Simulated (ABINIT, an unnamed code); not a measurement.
## Converging GW for Cs2KYF6 (Fm-3m) in ABINIT

What does each rung of G0W0 on Cs2KYF6 (Fm-3m) cost, and what does it buy?

Main program and level: ABINIT 10.8.3; PBEsol and many-body steps on it, plane waves.

**1. Starting point**

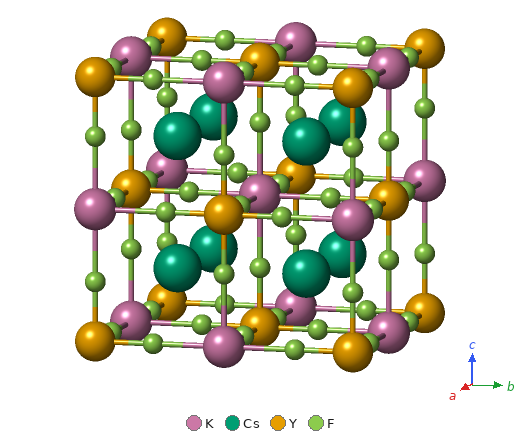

The cell as given, slightly off an axis (potassium pink, caesium teal, yttrium orange, fluorine green). This picture shows the conventional cell, with its axes. Some periodic images of atoms are drawn too.

The cell and positions come from the Crystallography Open Database and are kept as given unless a step says otherwise. Spin-orbit coupling is left out unless a step names it.

**2. Empty states on the mesh, 2×2×2 mesh, 412 bands**

This step: ABINIT 10.8.3; DFT, PBEsol, plane waves, norm-conserving pseudopotentials.

The sums over transitions need many empty states on a uniform mesh; this step solves for them.

File run.abi:

```
acell 3*1.0 Angstrom
rprim 
  -0.000000000000 4.722500000000 4.722500000000
  4.722500000000 -0.000000000000 4.722500000000
  4.722500000000 4.722500000000 0.000000000000
ntypat 4
znucl 19 55 39 9
natom 10
typat 1 2 2 3 4 4 4 4 4 4
xred 
  0.500000000000 0.500000000000 0.500000000000
  0.250000000000 0.250000000000 0.250000000000
  0.750000000000 0.750000000000 0.750000000000
  0.000000000000 0.000000000000 0.000000000000
  0.775000000000 0.225000000000 0.225000000000
  0.225000000000 0.775000000000 0.225000000000
  0.225000000000 0.775000000000 0.775000000000
  0.775000000000 0.225000000000 0.775000000000
  0.225000000000 0.225000000000 0.775000000000
  0.775000000000 0.775000000000 0.225000000000
pp_dirpath "pseudos"
pseudos "K.upf, Cs.upf, Y.upf, F.upf"
ecut 36
ngkpt 2 2 2
nshiftk 1
shiftk 0 0 0
kptopt 1
chksymbreak 0
iscf -2
irdden 1
istwfk *1
nband 412
nbdbuf 36
tolwfr 1e-09
nstep 60
prtvol 0
indata_prefix "in"
outdata_prefix "out"
tmpdata_prefix "tmp"
```

Started as:

```
$ OMP_NUM_THREADS=2 mpirun -n 3 abinit run.abi > log
```

Numbers of over 12 decimals in the logs are rounded to 6 here.

The log of the run:

```text
.Version 10.8.3 of ABINIT. v10.8.2 released Aug 2026.

 Symmetries : space group Fm -3 m (#225); Bravais cF (face-center cubic)
[... echo of the input left out ...]
== DATASET  1 ==================================================================
-   mpi_nproc: 3, omp_nthreads: 2 (-1 if OMP is not activated)

--- !DatasetInfo
iteration_state: {dtset: 1, }
dimensions: {natom: 10, nkpt: 3, mband: 412, nsppol: 1, nspinor: 1, nspden: 1, mpw: 14668, }
cutoff_energies: {ecut:  36.0, pawecutdg:  -1.0, }
[...]
2.88549    2.88549    2.88790    2.88790    2.89291    2.89292    2.93867    2.93903
   2.94602    2.94640    2.94689    2.96284    2.96360    2.96497    2.96708    2.96754
   2.96936    2.98414    2.98510    2.98579
 prteigrs : prtvol=0 or 1, do not print more k-points.

== END DATASET(S) ==============================================================
================================================================================

 -outvars: echo values of variables after computation  --------
            nband         412
             nkpt           3
          spgroup         225
 [... the other variables as echoed above ...]

 Calculation completed.
```

It took 7 min on 3 MPI ranks of Intel Xeon 6975P-C (Granite Rapids), shared host; peak memory 0.72 GiB.

This step gave:

* gap: 6.587 eV
* k of the valence top: 0, 0, 0
* k of the conduction bottom: 0, 0, 0
* least direct gap: 6.587 eV
* k points computed: 3
* lowest point of the top converged band, above the valence top: 74.9856 eV

On this mesh the gap is 6.587 eV.

The density comes from a self-consistent run that is not shown.

**3. Screening, 2×2×2 mesh, 82 bands, screening to 76.2 eV**

The RPA dielectric matrix is built and inverted for each q.

This step: RPA screening on PBEsol, plane waves, norm-conserving pseudopotentials.

Edit run.abi of step 2 so:

```diff
@@ -28,10 +28,11 @@
 chksymbreak 0
-iscf -2
-irdden 1
 istwfk *1
-nband 412
-nbdbuf 36
-tolwfr 1e-09
-nstep 60
-prtvol 0
+occopt 1
+irdwfk 1
+optdriver 3
+nband 82
+ecuteps 2.8
+inclvkb 2
+awtr 1
+symchi 1
 indata_prefix "in"
```

Started as:

```
$ OMP_NUM_THREADS=1 mpirun -n 8 abinit run.abi > log
```

The log of the run:

```text
.Version 10.8.3 of ABINIT. v10.8.2 released Aug 2026.

 Symmetries : space group Fm -3 m (#225); Bravais cF (face-center cubic)
[... echo of the input left out ...]
== DATASET  1 ==================================================================
-   mpi_nproc: 8, omp_nthreads: 1 (-1 if OMP is not activated)

--- !DatasetInfo
iteration_state: {dtset: 1, }
dimensions: {natom: 10, nkpt: 3, mband: 82, nsppol: 1, nspinor: 1, nspden: 1, mpw: 14668, }
cutoff_energies: {ecut:  36.0, pawecutdg:  -1.0, }
electrons: {nelect:   8.00000000E+01, charge:   0.00000000E+00, occopt:   1.00000000E+00, tsmear:   1.00000000E-02, }

 SCREENING: Calculation of the susceptibility and dielectric matrices

 Based on a program developped by R.W. Godby, V. Olevano, G. Onida, and L. Reining.
 Incorporated in ABINIT by V. Olevano, G.-M. Rignanese, and M. Torrent.
.Using double precision arithmetic ; gwpc =  8

[... cell and pseudopotentials left out ...]
--------------------------------------------------------------------------------

 ==== K-mesh for the wavefunctions ====
 Number of points in the irreducible wedge :     3
[... list of points left out ...]
 Together with 48 symmetry operations and time-reversal symmetry
 yields     8 points in the full Brillouin Zone.

 ==== Q-mesh for the screening function ====
 Number of points in the irreducible wedge :     3
[... list of points left out ...]
 Together with 48 symmetry operations and time-reversal symmetry
 yields     8 points in the full Brillouin Zone.

 setmesh: FFT mesh size selected  =    45x   45x   45
          total number of points  =        91125

 vcoul_init : cutoff-mode = AUXILIARY_FUNCTION
 q-points for optical limit:   1
     1)      0.000010    0.000020    0.000030

- screening: taking advantage of time-reversal symmetry
- Maximum band index for partially occupied states nbvw = 40
- Remaining bands to be divided among processors   nbcw = 42
- Number of bands treated by each node ~5

 Number of electrons calculated from density =   80.0000; Expected =   80.0000
 average of density, n =  0.056279
 r_s =    1.6188
 omega_plasma =   22.8839 [eV]

 calculating chi0 at frequencies [eV] :
  1    0.000000E+00    0.000000E+00
  2    0.000000E+00    2.288386E+01

--------------------------------------------------------------------------------
  q-point number  1        q = ( 0.000000, 0.000000, 0.000000) [r.l.u.]
--------------------------------------------------------------------------------
[... chi0 elements left out ...]
 For q-point:  0.000010 0.000020 0.000030
  dielectric constant =   2.0128
  dielectric constant without local fields =   2.2365

  Average fulfillment of the sum rule on Im[epsilon] for q-point    1 :     24.23  [%]
[... wings left out ...]
  q-point number  2        q = ( 0.500000, 0.000000, 0.000000) [r.l.u.]
--------------------------------------------------------------------------------
[... chi0 elements left out ...]
  Average fulfillment of the sum rule on Im[epsilon] for q-point    2 :     30.31  [%]

 [... 1 further q-points ...]
```

Elapsed: 25 s, on 8 MPI ranks; peak memory 5.1 GiB; 3.3 min of CPU time.

This step gave:

```yaml
eps_infinity_with_local_fields_on_this_mesh_along_the_program_s_q_direction: 2.013
the_same_without_local_fields: 2.236
plasma_frequency: 22.88 eV
plane_waves_in_the_screening_matrix: 331
```

Local fields lower ε∞ by 10 %. On a Γ-centred mesh this coarse the value itself is usually too large, while a short band sum pulls it down.

**4. 82 bands, 76.2 eV**

The self-energy is evaluated for the states that the input lists, and the levels follow from it, in one-shot runs by the linearised quasiparticle equation.

This step: G0W0 on PBEsol, plane waves, norm-conserving pseudopotentials.

Edit run.abi of step 3 so:

```diff
@@ -31,8 +31,15 @@
 irdwfk 1
-optdriver 3
+optdriver 4
 nband 82
+gwcalctyp 0
+ecutsigx 36
+symsigma 1
+nkptgw 1
+kptgw 
+  0.0000000000 0.0000000000 0.0000000000
+bdgw 
+  38 43
 ecuteps 2.8
-inclvkb 2
-awtr 1
-symchi 1
+irdscr 1
+ppmodel 1
 indata_prefix "in"
```

The log of the run:

```text
.Version 10.8.3 of ABINIT. v10.8.2 released Aug 2026.

 Symmetries : space group Fm -3 m (#225); Bravais cF (face-center cubic)
[... echo of the input left out ...]
== DATASET  1 ==================================================================
-   mpi_nproc: 8, omp_nthreads: 1 (-1 if OMP is not activated)

--- !DatasetInfo
iteration_state: {dtset: 1, }
dimensions: {natom: 10, nkpt: 3, mband: 82, nsppol: 1, nspinor: 1, nspden: 1, mpw: 14668, }
cutoff_energies: {ecut:  36.0, pawecutdg:  -1.0, }
electrons: {nelect:   8.00000000E+01, charge:   0.00000000E+00, occopt:   1.00000000E+00, tsmear:   1.00000000E-02, }

 SIGMA: Calculation of the GW corrections

 Based on a program developped by R.W. Godby, V. Olevano, G. Onida, and L. Reining.
 Incorporated in ABINIT by V. Olevano, G.-M. Rignanese, and M. Torrent.
.Using double precision arithmetic ; gwpc =  8

[... cell and pseudopotentials left out ...]
--------------------------------------------------------------------------------

 ==== K-mesh for the wavefunctions ====
 Number of points in the irreducible wedge :     3
[... list of points left out ...]
 Together with 48 symmetry operations and time-reversal symmetry
 yields     8 points in the full Brillouin Zone.

 ==== Q-mesh for screening function ====
 Number of points in the irreducible wedge :     3
[... list of points left out ...]
 Together with 48 symmetry operations and time-reversal symmetry
 yields     8 points in the full Brillouin Zone.

 vcoul_init : cutoff-mode = AUXILIARY_FUNCTION
 q-points for optical limit:   1
     1)      0.000010    0.000020    0.000030
 setmesh: FFT mesh size selected  =    72x   72x   72
          total number of points  =       373248

 Number of electrons calculated from density =   80.0000; Expected =   80.0000
 average of density, n =  0.056279
 r_s =    1.6188
 omega_plasma =   22.8839 [eV]

 === KS Band Gaps ===
  >>>> For spin  1
   Minimum direct gap =   6.5866 [eV], located at k-point      :   0.0000  0.0000  0.0000
   Fundamental gap    =   6.5866 [eV], Top of valence bands at :   0.0000  0.0000  0.0000
                                       Bottom of conduction at :   0.0000  0.0000  0.0000
 SIGMA fundamental parameters:
 PLASMON POLE MODEL  1
 number of plane-waves for SigmaX                14649
 number of plane-waves for SigmaC and W            331
 number of plane-waves for wavefunctions         14649
 number of bands                                    82
 number of independent spin polarizations            1
 number of spinorial components                      1
 number of k-points in IBZ                           3
 number of q-points in IBZ                           3
 number of symmetry operations                      48
 number of k-points in BZ                            8
 number of q-points in BZ                            8
 number of frequencies for dSigma/dE                 9
 frequency step for dSigma/dE [eV]                0.25
 number of omega for Sigma on real axis              0
 max omega for Sigma on real axis  [eV]           0.00
 zcut for avoiding poles [eV]                     0.10

 EPSILON^-1 parameters (SCR file):
 dimension of the eps^-1 matrix on file            331
 dimension of the eps^-1 matrix used               331
 number of plane-waves for wavefunctions         14649
 number of bands                                    82
 number of q-points in IBZ                           3
 number of frequencies                               2
 number of real frequencies                          1
 number of imag frequencies                          1

 matrix elements of self-energy operator (all in [eV])

 Perturbative Calculation

--- !SelfEnergy_ee
iteration_state: {dtset: 1, }
kpoint     : [   0.000,    0.000,    0.000, ]
spin       : 1
KS_gap     :    6.587
QP_gap     :   10.529
Delta_QP_KS:    3.942
data: !SigmaeeData |
     Band     E0 <VxcDFT>   SigX SigC(E0)      Z dSigC/dE  Sig(E)    E-E0       E
       38  -0.166 -21.943 -29.273   4.921   0.788  -0.269 -23.841  -1.898  -2.064
       39  -0.166 -21.943 -29.273   4.921   0.788  -0.269 -23.841  -1.898  -2.064
       40  -0.166 -21.943 -29.273   4.921   0.788  -0.269 -23.841  -1.898  -2.064
       41   6.420  -8.046  -3.837  -1.949   0.904  -0.106  -6.002   2.044   8.464
       42   7.798  -7.813  -3.542  -1.850   0.901  -0.110  -5.632   2.182   9.980
       43   7.798  -7.813  -3.542  -1.850   0.901  -0.110  -5.632   2.182   9.980

== END DATASET(S) ==============================================================
================================================================================

 -outvars: echo values of variables after computation  --------
           etotal      0.0000000000E+00
            nband          82
             nkpt           3
          spgroup         225
 [... the other variables as echoed above ...]

 Calculation completed.
```

Run time: 8.3 s. Hardware: 8 MPI ranks; peak memory 3.1 GiB.

This step gave:

- G0W0 gap on the points computed: 10.53 eV
- starting gap on the mesh: 6.587 eV
- k of the valence top: 0, 0, 0
- k of the conduction bottom: 0, 0, 0
- Z at the valence top: 0.788
- Z at the conduction bottom: 0.904
- least direct G0W0 gap on the computed points: 10.53 eV

The gap on the mesh goes from 6.59 eV to 10.53 eV, a correction of +3.94 eV.

**5. Screening, 2×2×2 mesh, 177 bands, screening to 141.5 eV**

This step: RPA screening on PBEsol, plane waves, norm-conserving pseudopotentials.

Edit run.abi of step 4 so:

```diff
@@ -31,15 +31,8 @@
 irdwfk 1
-optdriver 4
-nband 82
-gwcalctyp 0
-ecutsigx 36
-symsigma 1
-nkptgw 1
-kptgw 
-  0.0000000000 0.0000000000 0.0000000000
-bdgw 
-  38 43
-ecuteps 2.8
-irdscr 1
-ppmodel 1
+optdriver 3
+nband 177
+ecuteps 5.2
+inclvkb 2
+awtr 1
+symchi 1
 indata_prefix "in"
```

The log of the run:

```text
.Version 10.8.3 of ABINIT. v10.8.2 released Aug 2026.

 Symmetries : space group Fm -3 m (#225); Bravais cF (face-center cubic)
[... echo of the input left out ...]
== DATASET  1 ==================================================================
-   mpi_nproc: 8, omp_nthreads: 1 (-1 if OMP is not activated)

--- !DatasetInfo
iteration_state: {dtset: 1, }
dimensions: {natom: 10, nkpt: 3, mband: 177, nsppol: 1, nspinor: 1, nspden: 1, mpw: 14668, }
cutoff_energies: {ecut:  36.0, pawecutdg:  -1.0, }
electrons: {nelect:   8.00000000E+01, charge:   0.00000000E+00, occopt:   1.00000000E+00, tsmear:   1.00000000E-02, }

 SCREENING: Calculation of the susceptibility and dielectric matrices

 Based on a program developped by R.W. Godby, V. Olevano, G. Onida, and L. Reining.
 Incorporated in ABINIT by V. Olevano, G.-M. Rignanese, and M. Torrent.
.Using double precision arithmetic ; gwpc =  8

[... cell and pseudopotentials left out ...]
--------------------------------------------------------------------------------

 ==== K-mesh for the wavefunctions ====
 Number of points in the irreducible wedge :     3
[... list of points left out ...]
 Together with 48 symmetry operations and time-reversal symmetry
 yields     8 points in the full Brillouin Zone.

 ==== Q-mesh for the screening function ====
 Number of points in the irreducible wedge :     3
[... list of points left out ...]
 Together with 48 symmetry operations and time-reversal symmetry
 yields     8 points in the full Brillouin Zone.

 setmesh: FFT mesh size selected  =    48x   48x   48
          total number of points  =       110592

 vcoul_init : cutoff-mode = AUXILIARY_FUNCTION
 q-points for optical limit:   1
     1)      0.000010    0.000020    0.000030

- screening: taking advantage of time-reversal symmetry
- Maximum band index for partially occupied states nbvw = 40
- Remaining bands to be divided among processors   nbcw = 137
- Number of bands treated by each node ~17

 Number of electrons calculated from density =   80.0000; Expected =   80.0000
 average of density, n =  0.056279
 r_s =    1.6188
 omega_plasma =   22.8839 [eV]

 calculating chi0 at frequencies [eV] :
  1    0.000000E+00    0.000000E+00
  2    0.000000E+00    2.288386E+01

--------------------------------------------------------------------------------
  q-point number  1        q = ( 0.000000, 0.000000, 0.000000) [r.l.u.]
--------------------------------------------------------------------------------
[... chi0 elements left out ...]
 For q-point:  0.000010 0.000020 0.000030
  dielectric constant =   2.1184
  dielectric constant without local fields =   2.3860

  Average fulfillment of the sum rule on Im[epsilon] for q-point    1 :     46.52  [%]
[... wings left out ...]
  q-point number  2        q = ( 0.500000, 0.000000, 0.000000) [r.l.u.]
--------------------------------------------------------------------------------
[... chi0 elements left out ...]
  Average fulfillment of the sum rule on Im[epsilon] for q-point    2 :     51.91  [%]

 [... 1 further q-points ...]
```

Elapsed: 74 s, on 8 MPI ranks; peak memory 6 GiB; 9.8 min of CPU time.

This step gave:

| Item | Value |
| --- | --- |
| ε∞ with local fields, on this mesh, along the program's q direction | 2.118 |
| the same without local fields | 2.386 |
| plasma frequency | 22.88 eV |
| plane waves in the screening matrix | 821 |

(Part 1 of 2 ends here.)

[Paths, hosts, dates, memory and timing lines, banners, echoed tables and standing remarks are left out of the program output.]

[Logs are printed without paths, hosts, clocks, repeated set-up lines and the standing remarks that a program may print on its own settings, such as how far it seeks lower states.]

[Runs of the session that timed out or met a known fault of the program may be left out.]

[Hosts, paths, dates, database ids (printed as entryN), source tags and the programs' standing remarks are cut or masked in the printed files.]

[G0W0 gaps are taken among the corrected bands and points alone; a level outside them can change the order at an edge.]

[Where the unnamed code stands beside ABINIT at settings called matched, ABINIT's density can come from a denser mesh and the files from another edition; pairs whose starting gaps differed by over 0.03 eV were left out, so agreement reads better than it is.]
